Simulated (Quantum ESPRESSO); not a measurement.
**Workfunction calculation, with input and output: Rh (part 1 of 2)**

- system: Rh (slab, 6 atoms in the cell)
- method: Kohn-Sham DFT of a periodic cell, PBE, PseudoDojo 0.4.1 SR PBE standard, no spin polarisation (Quantum ESPRESSO 7.5)

The structure derives from an entry of the Crystallography Open Database.

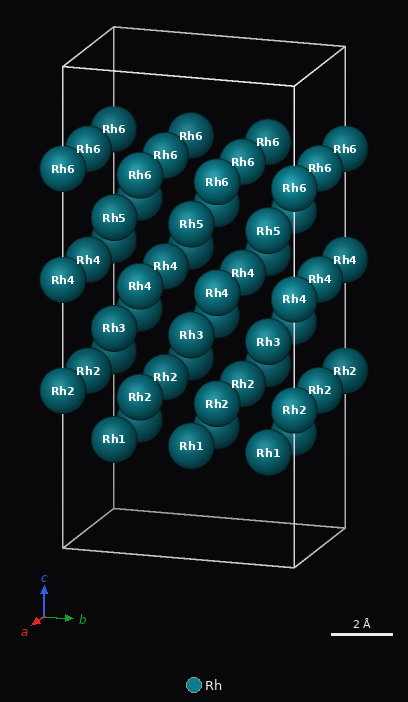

**Figure 1.** The structure (spheres-only view of the 2 × 3 repeat of the cell, with the vacuum cut short, seen slightly off an axis; atoms are numbered from 1 in the order of the input). An atom can appear more than once, as a periodic image.

### The input
```
&CONTROL
  calculation = 'scf'
  prefix = 'pwscf'
  outdir = './tmp'
  pseudo_dir = './pseudo'
  tprnfor = .true.
  disk_io = 'low'
/
&SYSTEM
  ibrav = 0
  celldm(1) = 8
  nat = 6
  ntyp = 1
  ecutwfc = 88
  nbnd = 66
  occupations = 'smearing'
  smearing = 'fd'
  degauss = 0.00367493
/
&ELECTRONS
  conv_thr = 6d-09
  electron_maxstep = 150
  mixing_beta = 0.3
  mixing_mode = 'local-TF'
/
ATOMIC_SPECIES
Rh   102.9055 Rh.upf
CELL_PARAMETERS alat
  0.6352309170074   0.0000000000000   0.0000000000000
  0.0000000000000   0.6352309170074   0.0000000000000
  0.0000000000000   0.0000000000000   5.7891169288497
ATOMIC_POSITIONS crystal
Rh     0.5000000000    0.5000000000    0.3060256449
Rh     0.0000000000    0.0000000000    0.3836153870
Rh     0.5000000000    0.5000000000    0.4612051290
Rh     0.0000000000    0.0000000000    0.5387948710
Rh     0.5000000000    0.5000000000    0.6163846130
Rh     0.0000000000    0.0000000000    0.6939743551
K_POINTS automatic
10 10 1 0 0 0
```

### File pp_density.in
```
&INPUTPP
  prefix = 'pwscf'
  outdir = './tmp'
  filplot = 'density.dat'
  plot_num = 0
/
&PLOT
  nfile = 1
  filepp(1) = 'density.dat'
  iflag = 3
  output_format = 6
  fileout = 'density.cube'
/
```

### File pp_potential.in
```
&INPUTPP
  prefix = 'pwscf'
  outdir = './tmp'
  filplot = 'potential.dat'
  plot_num = 11
/
&PLOT
  nfile = 1
  filepp(1) = 'potential.dat'
  iflag = 3
  output_format = 6
  fileout = 'potential.cube'
/
```

### File pp_elf.in
```
&INPUTPP
  prefix = 'pwscf'
  outdir = './tmp'
  filplot = 'elf.dat'
  plot_num = 8
/
&PLOT
  nfile = 1
  filepp(1) = 'elf.dat'
  iflag = 3
  output_format = 6
  fileout = 'elf.cube'
/
```

Run on 1 thread of AMD EPYC (Zen 3), 189 GiB of memory available, shared host.

Launched with:
```bash
OMP_NUM_THREADS=1 pw.x -in pw.in > pw.out
OMP_NUM_THREADS=1 pp.x -in pp_density.in > pp_density.out
OMP_NUM_THREADS=1 pp.x -in pp_potential.in > pp_potential.out
OMP_NUM_THREADS=1 pp.x -in pp_elf.in > pp_elf.out
```

### The program's output
```
This program is part of the open-source Quantum ESPRESSO suite
     for quantum simulation of materials; please cite
         "P. Giannozzi et al., J. Phys.:Condens. Matter 21 395502 (2009);
         "P. Giannozzi et al., J. Phys.:Condens. Matter 29 465901 (2017);
         "P. Giannozzi et al., J. Chem. Phys. 152 154105 (2020);
          URL
     in publications or presentations arising from this work. More details at

     Message from routine setup:
     using ibrav=0 with symmetry is DISCOURAGED, use correct ibrav instead

     G-vector sticks info
     --------------------
     sticks:   dense  smooth     PW     G-vecs:    dense   smooth      PW
     Sum         725     725    221               133377   133377   21875

     Using Slab Decomposition

     bravais-lattice index     =            0
     lattice parameter (alat)  =       8.0000  a.u.
     unit-cell volume          =    1196.0395 (a.u.)^3
     number of atoms/cell      =            6
     number of atomic types    =            1
     number of electrons       =       102.00
     number of Kohn-Sham states=           66
     kinetic-energy cutoff     =      88.0000  Ry
     charge density cutoff     =     352.0000  Ry
     scf convergence threshold =      6.0E-09
     mixing beta               =       0.3000
     number of iterations used =            8  local-TF  mixing
     Exchange-correlation= PBE
                           (   1   4   3   4   0   0   0)

     celldm(1)=   8.000000  celldm(2)=   0.000000  celldm(3)=   0.000000
     celldm(4)=   0.000000  celldm(5)=   0.000000  celldm(6)=   0.000000

     crystal axes: (cart. coord. in units of alat)
               a(1) = (   0.635231   0.000000   0.000000 )
               a(2) = (   0.000000   0.635231   0.000000 )
               a(3) = (   0.000000   0.000000   5.789117 )

     reciprocal axes: (cart. coord. in units 2 pi/alat)
               b(1) = (  1.574231  0.000000  0.000000 )
               b(2) = (  0.000000  1.574231  0.000000 )
               b(3) = (  0.000000  0.000000  0.172738 )

     PseudoPot. # 1 for Rh read from file:
     Rh.upf
     Pseudo is Norm-conserving + core correction, Zval = 17.0
     Generated using ONCVPSP code by D. R. Hamann
     Using radial grid of 1568 points,  6 beta functions with:
                l(1) =   0
                l(2) =   0
                l(3) =   1
                l(4) =   1
                l(5) =   2
                l(6) =   2

     atomic species   valence    mass     pseudopotential
     Rh               17.00   102.90550     Rh( 1.00)

     16 Sym. Ops., with inversion, found ( 8 have fractional translation)

   Cartesian axes

     site n.     atom                  positions (alat units)
         1        Rh     tau(   1) = (   0.3176155   0.3176155   1.7716182  )
         2        Rh     tau(   2) = (   0.0000000   0.0000000   2.2207943  )
         3        Rh     tau(   3) = (   0.3176155   0.3176155   2.6699704  )
         4        Rh     tau(   4) = (   0.0000000   0.0000000   3.1191465  )
         5        Rh     tau(   5) = (   0.3176155   0.3176155   3.5683226  )
         6        Rh     tau(   6) = (   0.0000000   0.0000000   4.0174987  )

     number of k points=    21  Fermi-Dirac smearing, width (Ry)=  0.0037
                       cart. coord. in units 2pi/alat
        k(    1) = (   0.0000000   0.0000000   0.0000000), wk =   0.0200000
        k(    2) = (   0.0000000   0.1574231   0.0000000), wk =   0.0800000
        k(    3) = (   0.0000000   0.3148461   0.0000000), wk =   0.0800000
        k(    4) = (   0.0000000   0.4722692   0.0000000), wk =   0.0800000
        k(    5) = (   0.0000000   0.6296923   0.0000000), wk =   0.0800000
        k(    6) = (   0.0000000  -0.7871153   0.0000000), wk =   0.0400000
        k(    7) = (   0.1574231   0.1574231   0.0000000), wk =   0.0800000
        k(    8) = (   0.1574231   0.3148461   0.0000000), wk =   0.1600000
        k(    9) = (   0.1574231   0.4722692   0.0000000), wk =   0.1600000
        k(   10) = (   0.1574231   0.6296923   0.0000000), wk =   0.1600000
        k(   11) = (   0.1574231  -0.7871153   0.0000000), wk =   0.0800000
        k(   12) = (   0.3148461   0.3148461   0.0000000), wk =   0.0800000
        k(   13) = (   0.3148461   0.4722692   0.0000000), wk =   0.1600000
        k(   14) = (   0.3148461   0.6296923   0.0000000), wk =   0.1600000
        k(   15) = (   0.3148461  -0.7871153   0.0000000), wk =   0.0800000
        k(   16) = (   0.4722692   0.4722692   0.0000000), wk =   0.0800000
        k(   17) = (   0.4722692   0.6296923   0.0000000), wk =   0.1600000
        k(   18) = (   0.4722692  -0.7871153   0.0000000), wk =   0.0800000
        k(   19) = (   0.6296923   0.6296923   0.0000000), wk =   0.0800000
        k(   20) = (   0.6296923  -0.7871153   0.0000000), wk =   0.0800000
        k(   21) = (  -0.7871153  -0.7871153   0.0000000), wk =   0.0200000

     Dense  grid:   133377 G-vectors     FFT dimensions: (  32,  32, 288)

     Initial potential from superposition of free atoms

     starting charge     101.9962, renormalised to     102.0000

     negative rho (up, down):  2.606E-05 0.000E+00
     Starting wfcs are   60 randomized atomic wfcs +    6 random wfcs

     Self-consistent Calculation

     iteration #  1     ecut=    88.00 Ry     beta= 0.30
     Davidson diagonalization with overlap
     ethr =  1.00E-02,  avg # of iterations =  7.2

     Threshold (ethr) on eigenvalues was too large:
     Diagonalizing with lowered threshold

     Davidson diagonalization with overlap
     ethr =  6.43E-04,  avg # of iterations =  1.3

     total energy              =   -1407.38587039 Ry
     estimated scf accuracy    <       0.68059959 Ry

     iteration #  2     ecut=    88.00 Ry     beta= 0.30
     Davidson diagonalization with overlap
     ethr =  6.67E-04,  avg # of iterations =  1.0

     total energy              =   -1407.26594434 Ry
     estimated scf accuracy    <       0.37534239 Ry

     iteration #  3     ecut=    88.00 Ry     beta= 0.30
     Davidson diagonalization with overlap
     ethr =  3.68E-04,  avg # of iterations =  3.0

     total energy              =   -1407.31123571 Ry
     estimated scf accuracy    <       0.03835116 Ry

     iteration #  4     ecut=    88.00 Ry     beta= 0.30
     Davidson diagonalization with overlap
     ethr =  3.76E-05,  avg # of iterations =  4.5

     total energy              =   -1407.30852394 Ry
     estimated scf accuracy    <       0.02948202 Ry

     iteration #  5     ecut=    88.00 Ry     beta= 0.30
     Davidson diagonalization with overlap
     ethr =  2.89E-05,  avg # of iterations =  2.9

     total energy              =   -1407.30931047 Ry
     estimated scf accuracy    <       0.00297017 Ry

     iteration #  6     ecut=    88.00 Ry     beta= 0.30
     Davidson diagonalization with overlap
     c_bands:  1 eigenvalues not converged
     ethr =  2.91E-06,  avg # of iterations =  6.2

     total energy              =   -1407.30911142 Ry
     estimated scf accuracy    <       0.00183792 Ry

     iteration #  7     ecut=    88.00 Ry     beta= 0.30
     Davidson diagonalization with overlap
     ethr =  1.80E-06,  avg # of iterations =  6.8

     total energy              =   -1407.30872473 Ry
     estimated scf accuracy    <       0.00140070 Ry

     iteration #  8     ecut=    88.00 Ry     beta= 0.30
     Davidson diagonalization with overlap
     ethr =  1.37E-06,  avg # of iterations =  3.9

     total energy              =   -1407.30886899 Ry
     estimated scf accuracy    <       0.00063987 Ry

     iteration #  9     ecut=    88.00 Ry     beta= 0.30
     Davidson diagonalization with overlap
     ethr =  6.27E-07,  avg # of iterations =  4.1

     negative rho (up, down):  1.154E-03 0.000E+00

     total energy              =   -1407.30881641 Ry
     estimated scf accuracy    <       0.00047196 Ry

     iteration # 10     ecut=    88.00 Ry     beta= 0.30
     Davidson diagonalization with overlap
     ethr =  4.63E-07,  avg # of iterations =  4.6

     negative rho (up, down):  1.202E-03 0.000E+00

     total energy              =   -1407.30893320 Ry
     estimated scf accuracy    <       0.00022257 Ry

     iteration # 11     ecut=    88.00 Ry     beta= 0.30
     Davidson diagonalization with overlap
     ethr =  2.18E-07,  avg # of iterations =  3.8

     negative rho (up, down):  6.933E-04 0.000E+00

     total energy              =   -1407.30897510 Ry
     estimated scf accuracy    <       0.00001709 Ry

     iteration # 12     ecut=    88.00 Ry     beta= 0.30
     Davidson diagonalization with overlap
     ethr =  1.68E-08,  avg # of iterations =  4.3

     negative rho (up, down):  3.305E-04 0.000E+00

     total energy              =   -1407.30897661 Ry
     estimated scf accuracy    <       0.00000250 Ry

     iteration # 13     ecut=    88.00 Ry     beta= 0.30
     Davidson diagonalization with overlap
     ethr =  2.45E-09,  avg # of iterations =  2.6

     negative rho (up, down):  3.000E-05 0.000E+00

     total energy              =   -1407.30898023 Ry
     estimated scf accuracy    <       0.00000105 Ry

     iteration # 14     ecut=    88.00 Ry     beta= 0.30
     Davidson diagonalization with overlap
     ethr =  1.03E-09,  avg # of iterations =  5.4

     negative rho (up, down):  5.036E-06 0.000E+00

     total energy              =   -1407.30898041 Ry
     estimated scf accuracy    <       0.00000005 Ry

     iteration # 15     ecut=    88.00 Ry     beta= 0.30
     Davidson diagonalization with overlap
     ethr =  4.82E-11,  avg # of iterations =  2.0

     negative rho (up, down):  2.133E-06 0.000E+00

     total energy              =   -1407.30898044 Ry
     estimated scf accuracy    <       0.00000001 Ry

     iteration # 16     ecut=    88.00 Ry     beta= 0.30
     Davidson diagonalization with overlap
     ethr =  1.11E-11,  avg # of iterations =  2.7

     End of self-consistent calculation

          k = 0.0000 0.0000 0.0000 ( 16731 PWs)   bands (ev):

   -71.0915 -71.0418 -70.9918 -70.9666 -70.3702 -70.3702 -39.2023 -39.0350
   -38.8312 -38.8116 -38.8116 -38.7337 -38.7337 -38.6549 -38.6498 -38.6498
   -38.5933 -38.5933 -38.1235 -38.1223 -38.0966 -38.0966 -38.0966 -38.0966
     0.2136   1.1472   1.7056   2.0285   2.0313   2.5035   2.5864   2.8102
     3.1344   3.8200   4.4102   4.6888   4.9344   4.9344   5.5138   5.5138
     6.0079   6.3278   6.3412   6.3412   6.5148   6.7294   6.9295   7.2284
     7.2926   7.2926   7.6226   7.8959   8.0276   8.1614   8.1614   8.3817
     8.4448   8.6665   8.6665   9.4381  10.5403  12.7830  13.1608  14.3557
    15.8424  17.7535

          k = 0.0000 0.1574 0.0000 ( 16723 PWs)   bands (ev):

   -71.0850 -71.0371 -70.9891 -70.9657 -70.3668 -70.3668 -39.1891 -39.0426
   -38.8714 -38.8346 -38.8031 -38.7333 -38.7281 -38.7218 -38.6480 -38.6320
   -38.6270 -38.5950 -38.1335 -38.1335 -38.1185 -38.1179 -38.0942 -38.0942
     0.4673   1.3653   1.8774   2.2018   2.2170   2.6639   2.7767   2.9610
     3.3138   3.9264   4.4475   4.8135   4.9109   5.0000   5.2793   5.4928
     5.5928   6.1415   6.1742   6.4768   6.6629   6.7677   6.8069   6.9667
     7.0221   7.2366   7.6338   7.6355   7.7485   7.8087   8.2074   8.2484
     8.4385   8.6869   8.8039  10.3211  11.5758  13.0370  13.3975  14.6066
    16.0542  17.9658

          k = 0.0000 0.3148 0.0000 ( 16735 PWs)   bands (ev):

   -71.0672 -71.0247 -70.9822 -70.9641 -70.3579 -70.3579 -39.1591 -39.0800
   -38.9601 -38.9005 -38.8018 -38.7824 -38.7794 -38.7130 -38.6915 -38.6437
   -38.6395 -38.6011 -38.2233 -38.2229 -38.1122 -38.1120 -38.0880 -38.0880
     1.1390   1.8301   2.2210   2.3907   2.8194   2.9860   3.0770   3.3651
     4.0644   4.4627   4.4905   5.0342   5.0344   5.1008   5.1320   5.1561
     5.3883   5.6008   5.8234   6.2196   6.3068   6.3537   6.7621   6.8583
     6.8687   6.9402   7.1523   7.4116   7.6003   7.9458   8.2274   8.2536
     8.5507   8.5562   9.9108  11.6320  13.0317  13.8866  14.0912  15.3924
    16.6696  18.1508

          k = 0.0000 0.4723 0.0000 ( 16673 PWs)   bands (ev):

   -71.0427 -71.0089 -70.9744 -70.9641 -70.3469 -70.3469 -39.1628 -39.1539
   -39.0282 -39.0100 -38.8912 -38.8280 -38.7452 -38.7124 -38.6929 -38.6768
   -38.6401 -38.6132 -38.3285 -38.3280 -38.1062 -38.1062 -38.0803 -38.0803
     1.8916   2.0598   2.3745   2.5739   3.1049   3.2014   3.6382   4.0588
     4.4549   4.6450   4.9469   5.1425   5.1656   5.1730   5.2308   5.2791
     5.5026   5.5079   5.6103   5.8074   6.0582   6.1873   6.3839   6.5408
     7.0953   7.3906   7.4236   7.5395   7.6444   7.9754   8.2398   8.3761
     8.4824   9.0323  10.9580  12.8290  14.2205  15.0849  15.1412  15.7736
    16.4942  17.1754

          k = 0.0000 0.6297 0.0000 ( 16701 PWs)   bands (ev):

   -71.0177 -70.9969 -70.9695 -70.9670 -70.3380 -70.3380 -39.2246 -39.2231
   -39.1008 -39.0821 -38.9121 -38.8372 -38.7322 -38.7188 -38.7076 -38.6746
   -38.6404 -38.6317 -38.4074 -38.4054 -38.1027 -38.1024 -38.0741 -38.0741
     1.9949   2.0006   2.5554   2.6586   3.3556   3.4617   4.0571   4.2689
     4.6032   4.6934   4.7732   4.9445   4.9506   4.9510   5.1674   5.2941
     5.4851   5.5137   6.0017   6.1330   6.1735   6.2741   6.9771   7.1159
     7.5083   7.8392   7.8747   7.9160   8.1148   8.2985   8.3945   8.5890
     8.9893   9.6933  11.5028  12.7337  14.0585  14.1270  15.9233  16.1206
    17.0237  17.1221

          k = 0.0000-0.7871 0.0000 ( 16688 PWs)   bands (ev):

   -70.9995 -70.9995 -70.9687 -70.9687 -70.3346 -70.3346 -39.2526 -39.2526
   -39.1263 -39.1263 -38.8681 -38.8681 -38.7396 -38.7396 -38.6762 -38.6762
   -38.6438 -38.6438 -38.4343 -38.4343 -38.1014 -38.1014 -38.0717 -38.0717
     1.9368   1.9368   2.6171   2.6171   3.5493   3.5493   4.3573   4.3573
     4.5282   4.5282   4.7868   4.7868   4.8564   4.8564   5.2498   5.2498
     5.4003   5.4003   6.1422   6.1422   6.3921   6.3921   7.2585   7.2585
     7.8423   7.8423   7.9542   7.9542   8.3253   8.3253   9.3803   9.3803
    10.4016  10.4016  10.8096  10.8096  13.5939  13.5939  16.7102  16.7102
    17.2626  17.2626

          k = 0.1574 0.1574 0.0000 ( 16743 PWs)   bands (ev):

   -71.0787 -71.0325 -70.9863 -70.9647 -70.3634 -70.3634 -39.1759 -39.0453
   -38.8893 -38.8513 -38.8069 -38.7700 -38.7385 -38.7094 -38.6818 -38.6438
   -38.6211 -38.6167 -38.1328 -38.1327 -38.1292 -38.1291 -38.1141 -38.1139
     0.7176   1.5935   2.0771   2.3701   2.4317   2.7999   2.9662   3.2297
     3.3628   3.9504   4.3557   4.9424   4.9458   5.1194   5.2024   5.2497
     5.4516   5.9035   6.2683   6.3580   6.4391   6.5931   6.6274   6.9454
     7.1136   7.1139   7.2270   7.5410   7.6879   7.9756   8.0509   8.1144
     8.3751   8.6499   9.4635  10.9172  12.1840  13.3032  13.6352  14.8628
    16.2646  18.1793

          k = 0.1574 0.3148 0.0000 ( 16710 PWs)   bands (ev):
```

The Quantum ESPRESSO run behind this took 23 min of wall time on one thread of AMD EPYC (Zen 3). The machine was shared with other jobs, which can slow a run.
